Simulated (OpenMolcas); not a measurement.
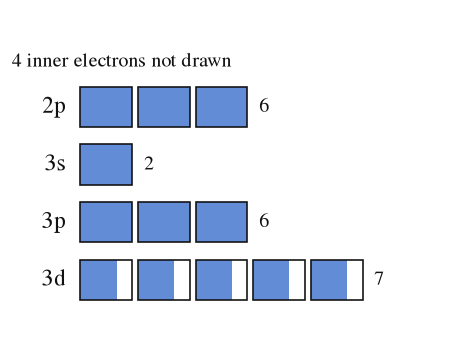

The outer shells of the leading configuration of the lowest level: a box for each of the 2l + 1 orbitals, shaded by the share of the shell that is filled, with the electron count at the right.

## Multiconfigurational calculation: Co²⁺ (part 1 of 2)

- system: Co²⁺, among 6 point charges of −1 e at 1.79 Å, octahedron (Oh), whose field is part of the energies.
- method: state-averaged CASSCF, active space 7 electrons in the shell 3d, basis ANO-RCC-VDZP, DKH2 scalar Hamiltonian, spin-orbit coupling by RASSI with atomic mean-field integrals (OpenMolcas)

## The input
```
&GATEWAY
Coord
1

Co 0.0 0.0 0.0
Basis=ANO-RCC-VDZP
Group=XYZ
NoMove
AngMom=0.0 0.0 0.0
AMFI
XField
3 Angstrom 0
1.790000 0.000000 0.000000 -1.000000
0.000000 1.790000 0.000000 -1.000000
0.000000 0.000000 1.790000 -1.000000
&SEWARD
&RASSCF
FileOrb=start.orb
Symmetry=1
Spin=4
nActEl=7 0 0
Inactive=3 6
Ras2=5 0
CIRoot=10 10 1
SDav=10
CIMx=300
Iter=120 100
PrWF=0.3
OrbListing=Nothing
MaxOrb=0
>>> COPY $Project.JobIph JOB001
&RASSCF
FileOrb=start.orb
Symmetry=1
Spin=2
nActEl=7 0 0
Inactive=3 6
Ras2=5 0
CIRoot=40 40 1
SDav=40
CIMx=300
Iter=120 100
PrWF=0.3
OrbListing=Nothing
MaxOrb=0
>>> COPY $Project.JobIph JOB002
&RASSI
NrOfJobIphs=2 10 40
1 2 3 4 5 6 7 8 9 10
1 2 3 4 5 6 7 8 9 10 11 12 13 14 15 16 17 18 19 20 21 22 23 24 25 26 27
28 29 30 31 32 33 34 35 36 37 38 39 40
IphNames
JOB001
JOB002
EJob
SpinOrbit
DIPRint=1.0
SOCoupling=1000.0
Subsets=2
Property=9
'ANGMOM' 1 'ANGMOM' 2 'ANGMOM' 3 'MLTPL  1' 1 'MLTPL  1' 2 'MLTPL  1' 3
'AMFI' 1 'AMFI' 2 'AMFI' 3
SOProperty=3
'ANGMOM' 1 'ANGMOM' 2 'ANGMOM' 3
```

The file start.orb holds starting orbitals from an earlier step. A driver script formed the levels outside the program, from RASSI's spin-orbit matrix and the active-space energies, averaged over the components of each term or state.

Hardware: 1 thread of Arm Neoverse V1, 24 GiB of memory available, shared host.

Command:
```bash
OMP_NUM_THREADS=1 MOLCAS_MEM=1689 MOLCAS_PROJECT=a pymolcas a.inp > a.log  # once for each step of the input, in one work folder
```

## The program's output (extracts)
```
--- SEWARD ---
Basis set label: CO.ANO-RCC...5S4P2D1F.

      Electronic valence basis set:
      ------------------
      Associated Effective Charge  27.000000 au
      Associated Actual Charge     27.000000 au
      Nuclear Model: Point charge

      Shell  nPrim  nBasis  Cartesian Spherical Contaminant
         s      21       5        X
         p      15       4        X
         d      10       2                 X
         f       6       1                 X
                  Relativistic Douglas-Kroll-Hess integrals:
                    - DKH order of Hamiltonian: 2
                    - DKH order of Properties : 0
                  Atomic mean-field integrals
--- RASSCF ---
Wave function specifications:
      -----------------------------

      Number of closed shell electrons          18
      Number of electrons in active shells       7
      Max number of holes in RAS1 space          0
      Max nr of electrons in RAS3 space          0
      Number of inactive orbitals                9
      Number of active orbitals                  5
      Number of secondary orbitals              20
      Spin quantum number                      1.5
      State symmetry                             1
Orbital specifications:
      -----------------------

      Symmetry species                           1   2
                                                ag  au
      Frozen orbitals                            0   0
      Inactive orbitals                          3   6
      Active orbitals                            5   0
      RAS1 orbitals                              0   0
      RAS2 orbitals                              5   0
      RAS3 orbitals                              0   0
      Secondary orbitals                         7  13
      Deleted orbitals                           0   0
      Number of basis functions                 15  19
      Number of CSFs                            10
      Number of root(s) required                10
      Iter CI   SX   CI       RASSCF       Energy    max ROT     max BLB   max BLB  Level Ln srch  Step   QN
          iter iter root      energy       change     param      element    value   shift minimum  type update
 Nr of preliminary CI iterations:   1
      Total energies have been shifted. Add                -1000.00 au
        1   1    5    0  -394.48372446    0.00E+00  -8.07E-02    6  13 1  2.41E-01*  0.33   0.00    SX    NO
        2   1    6    0  -394.51945902   -3.57E-02*  3.84E-02    6  12 2  1.86E-01*  0.56   0.00    SX    NO
        3   1    5    0  -394.53326196   -1.38E-02* -2.29E-02    5  11 2 -8.62E-02*  0.42   0.00    SX    NO
        4   1    5    0  -394.53672245   -3.46E-03* -1.35E-02    6  12 2  5.56E-02*  0.50   0.00    SX    NO
        5   1    5    0  -394.53813564   -1.41E-03*  4.77E-03    6  12 2 -3.25E-02*  0.45   0.63    QN   YES
        6   1    4    0  -394.53886240   -7.27E-04* -2.67E-04    6  13 1  8.54E-04*  0.47   1.01    QN   YES
        7   1    4    0  -394.53886325   -8.43E-07* -1.63E-04    8  15 1  2.82E-04*  0.47   1.61    LS   YES
        8   1    4    0  -394.53886339   -1.42E-07*  3.98E-05    6  12 2  2.02E-04*  0.47   1.00    QN   YES
        9   1    3    0  -394.53886342   -2.68E-08*  2.91E-06    6  12 2  2.15E-05   0.47   1.08    QN   YES
       10   1    3    0  -394.53886342   -1.86E-10   1.48E-07    6  12 2  1.39E-06   0.47   1.02    QN   YES
      Convergence after 10 iterations
       11   1    3    0  -394.53886342   -1.14E-12   1.48E-07    4  10 2  2.08E-07   0.47   1.02    QN   YES
      Natural orbitals and occupation numbers for root  1
      sym 1:   1.045478   1.954522   1.045478   1.954522   1.000000
      Natural orbitals and occupation numbers for root  2
      sym 1:   1.985720   1.985720   1.014280   1.000000   1.014280
      Natural orbitals and occupation numbers for root  3
      sym 1:   1.064138   1.935862   1.064138   1.935862   1.000000
::    RASSCF root number  1 Total energy:  -1394.57631387
::    RASSCF root number  2 Total energy:  -1394.57631387
::    RASSCF root number  3 Total energy:  -1394.57631387
::    RASSCF root number  4 Total energy:  -1394.56026187
::    RASSCF root number  5 Total energy:  -1394.56026187
::    RASSCF root number  6 Total energy:  -1394.56026187
::    RASSCF root number  7 Total energy:  -1394.54064424
::    RASSCF root number  8 Total energy:  -1394.47942090
::    RASSCF root number  9 Total energy:  -1394.47942090
::    RASSCF root number 10 Total energy:  -1394.47942090
--- RASSCF ---
Wave function specifications:
      -----------------------------

      Number of closed shell electrons          18
      Number of electrons in active shells       7
      Max number of holes in RAS1 space          0
      Max nr of electrons in RAS3 space          0
      Number of inactive orbitals                9
      Number of active orbitals                  5
      Number of secondary orbitals              20
      Spin quantum number                      0.5
      State symmetry                             1
Orbital specifications:
      -----------------------

      Symmetry species                           1   2
                                                ag  au
      Frozen orbitals                            0   0
      Inactive orbitals                          3   6
      Active orbitals                            5   0
      RAS1 orbitals                              0   0
      RAS2 orbitals                              5   0
      RAS3 orbitals                              0   0
      Secondary orbitals                         7  13
      Deleted orbitals                           0   0
      Number of basis functions                 15  19
      Number of CSFs                            40
      Number of root(s) required                40
      Iter CI   SX   CI       RASSCF       Energy    max ROT     max BLB   max BLB  Level Ln srch  Step   QN
          iter iter root      energy       change     param      element    value   shift minimum  type update
 Nr of preliminary CI iterations:   1
      Total energies have been shifted. Add                -1000.00 au
        1   1    3    0  -394.41768658    0.00E+00  -3.83E-03    8  15 1 -1.12E-02*  0.47   0.00    SX    NO
        2   1    5    0  -394.41796695   -2.80E-04* -1.47E-03    6  10 2 -1.42E-02*  0.45   0.00    SX    NO
        3   1    5    0  -394.41802201   -5.51E-05*  1.12E-03    6  10 2  5.21E-03*  0.46   0.00    SX    NO
        4   1    5    0  -394.41803976   -1.78E-05* -6.36E-04    6  10 2 -4.08E-03*  0.45   0.00    SX    NO
        5   1    5    0  -394.41804617   -6.41E-06*  2.49E-04    6  10 2  2.28E-03*  0.46   0.62    QN   YES
        6   1    3    0  -394.41805007   -3.89E-06*  5.14E-06    6  10 2 -2.90E-05   0.46   1.00    QN   YES
        7   1    3    0  -394.41805007   -1.30E-09  -1.86E-06    6  10 2 -9.55E-06   0.46   1.35    QN   YES
      Convergence after  7 iterations
        8   1    3    0  -394.41805007   -1.03E-10  -1.86E-06    5  14 1  2.83E-07   0.46   1.35    QN   YES
      Natural orbitals and occupation numbers for root  1
      sym 1:   0.350040   1.850579   1.073874   1.832701   1.892806
      Natural orbitals and occupation numbers for root  2
      sym 1:   0.350040   1.866812   1.073874   1.884690   1.824585
      Natural orbitals and occupation numbers for root  3
      sym 1:   1.179013   1.699740   1.067337   1.232887   1.821024
::    RASSCF root number  1 Total energy:  -1394.49419660
::    RASSCF root number  2 Total energy:  -1394.49419660
::    RASSCF root number  3 Total energy:  -1394.48486778
::    RASSCF root number  4 Total energy:  -1394.48486778
::    RASSCF root number  5 Total energy:  -1394.48486778
::    RASSCF root number  6 Total energy:  -1394.48456836
::    RASSCF root number  7 Total energy:  -1394.48456836
::    RASSCF root number  8 Total energy:  -1394.48456836
::    RASSCF root number  9 Total energy:  -1394.47727046
::    RASSCF root number 10 Total energy:  -1394.45889543
::    RASSCF root number 11 Total energy:  -1394.45889543
::    RASSCF root number 12 Total energy:  -1394.45889543
::    RASSCF root number 13 Total energy:  -1394.45391317
::    RASSCF root number 14 Total energy:  -1394.45391317
::    RASSCF root number 15 Total energy:  -1394.45391317
::    RASSCF root number 16 Total energy:  -1394.45261650
::    RASSCF root number 17 Total energy:  -1394.45261650
::    RASSCF root number 18 Total energy:  -1394.45261650
::    RASSCF root number 19 Total energy:  -1394.44773474
::    RASSCF root number 20 Total energy:  -1394.44773474
::    RASSCF root number 21 Total energy:  -1394.43839106
::    RASSCF root number 22 Total energy:  -1394.43839106
::    RASSCF root number 23 Total energy:  -1394.43831881
::    RASSCF root number 24 Total energy:  -1394.43831881
::    RASSCF root number 25 Total energy:  -1394.43831881
::    RASSCF root number 26 Total energy:  -1394.43584419
::    RASSCF root number 27 Total energy:  -1394.43584419
::    RASSCF root number 28 Total energy:  -1394.43584419
::    RASSCF root number 29 Total energy:  -1394.36855524
::    RASSCF root number 30 Total energy:  -1394.36855524
```

(Continued in part 2.) Outcome of the run: converged.

Timing: the OpenMolcas run behind this took 11 s (wall time) on one thread of Arm Neoverse V1. The machine was shared, so the time is rough.
